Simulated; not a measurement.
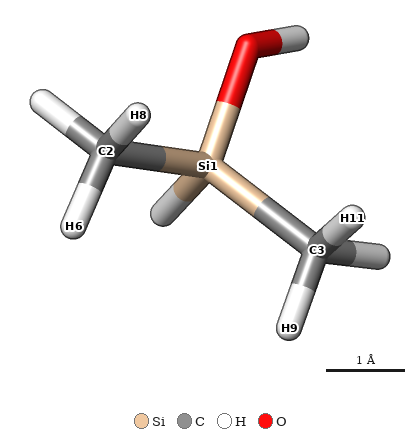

**Figure 1.** The input geometry (stick view, seen at a tilt; atoms are numbered from 1 in the order of the input). Bond lengths as drawn: C–H 1.09 Å, C–Si 1.86 to 1.87 Å, H–O 0.96 Å, H–Si 1.50 Å and O–Si 1.66 Å.

**C2H8OSi: single-point calculation**

System: C2H8OSi.
Method: RKS r2SCAN0-D4/def2-TZVPP.

The geometry comes from this level: PBE0-D4/def2-TZVP.

**What the program printed**
```
Functional definition: r2SCAN0
  name "r2SCAN0"
  cite "Bursch, Neugebauer, Ehlert & Grimme, J. Chem. Phys. 156, 134105 (2022) doi:10.1063/5.0086040"
  cite "Furness, Kaplan, Ning, Perdew & Sun, J. Phys. Chem. Lett. 11, 8208 (2020) doi:10.1021/acs.jpclett.0c02405"
  cite "Furness, Kaplan, Ning, Perdew & Sun, J. Phys. Chem. Lett. 11, 9248 (2020) doi:10.1021/acs.jpclett.0c03077"
  parent r2scan
  parameter a = 0.25
  parameter k0 = 0.174
  parameter k1 = 0.065
  parameter a1 = 4.9479
  exchange = (1 - a)*r2scan_x(k0 = k0, k1 = k1, a1 = a1) + a*exact_x
  correlation = r2scan_c
1274 factors; their error is unknown
mean field evaluation 1: about -12118.5061 eV, gradient 7.6e1 eV
mean field evaluation 2: about -12114.7611 eV, gradient 8.6e1 eV
mean field evaluation 4: about -12129.6258 eV, gradient 3.1e0 eV
mean field evaluation 8: about -12129.6463 eV, gradient 2.3e-2 eV
mean field evaluation 16: about -12129.6601 eV, gradient 2.7e-5 eV
mean field -12129.66009517 eV, -445.7567867187 hartree, gradient 2.7e-5 eV, S^2 0.000000; 0 other end points of the search recorded, 0 dependent functions left out
reference -12129.66010513 eV, -445.7567870846 hartree; 21, 21 occupied and 226, 226 virtual orbitals, 1274 factors
Total energy: -12129.72144243 eV, -445.7590411887 hartree
```

The run was set up as follows.

**Input**
```yaml
crystal:
  periodic: [false, false, false]
  atoms:
    - {symbol: Si, position_ang: [-0.540660, 0.480568, 0.475319]}
    - {symbol: C, position_ang: [-0.709544, -1.325266, 0.877651]}
    - {symbol: C, position_ang: [-0.678038, 0.796249, -1.359027]}
    - {symbol: H, position_ang: [-1.610711, 1.265847, 1.163514]}
    - {symbol: O, position_ang: [0.941396, 0.934466, 1.057049]}
    - {symbol: H, position_ang: [-1.676683, -1.709793, 0.543609]}
    - {symbol: H, position_ang: [-0.630060, -1.492350, 1.953998]}
    - {symbol: H, position_ang: [0.075454, -1.905075, 0.385404]}
    - {symbol: H, position_ang: [-1.658633, 0.485889, -1.731266]}
    - {symbol: H, position_ang: [-0.558408, 1.857686, -1.592373]}
    - {symbol: H, position_ang: [0.085576, 0.240788, -1.909885]}
    - {symbol: H, position_ang: [1.162813, 1.865265, 1.024469]}
basis:
  gaussian: {orbitals: def2-TZVPP}
hamiltonian: {xc: {name: r2SCAN0}, dispersion: d4}
```

Launch command:
```bash
dft run in.yaml --threads 8 --pin off --events-out ev --progress --plain --max-ram 19148MiB
```

**Key numbers**

```csv
quantity,value
outcome,converged
total energy,−12129.7214 eV
mean-field energy,−12129.6601 eV
dispersion energy,−0.0613 eV
SCF solution under orbital rotations,stable
hardware,"8 threads of Intel Xeon @ 2.50GHz, 180 GiB of memory available, shared host"
wall time,4.1 s (CPU time 23 s)
peak memory,0.61 GiB
```
